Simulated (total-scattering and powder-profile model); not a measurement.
# What X-rays and neutrons weigh differently in BaNiS₂

BaNiS₂ (space group P4/nmm, No. 129); a = 4.430 Å and c = 8.893 Å. Both functions were computed from this structure, cut at Q = 22 Å⁻¹.

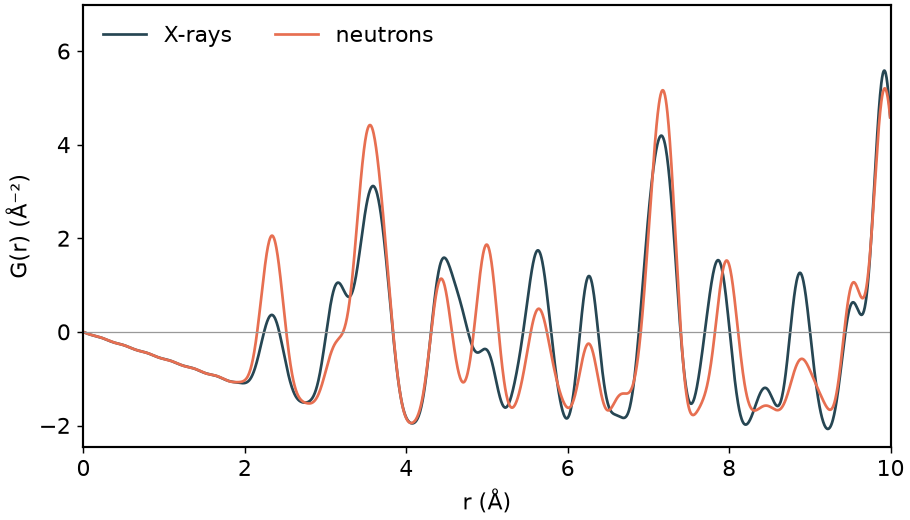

Every pair of atoms contributes at the same distance to both curves, but not with the same weight, since it counts by the product of what both atoms scatter. Ni–Ni pairs, nearest at 3.49 Å, have a weight of 0.93 with X-rays and 3.83 with neutrons (1 would be a pair of average scatterers). X-rays weigh atoms by their electrons (Ba 56, Ni 28 and S 16), neutrons by nuclear scattering lengths (Ba 5.1 fm, Ni 10.3 fm and S 2.8 fm).
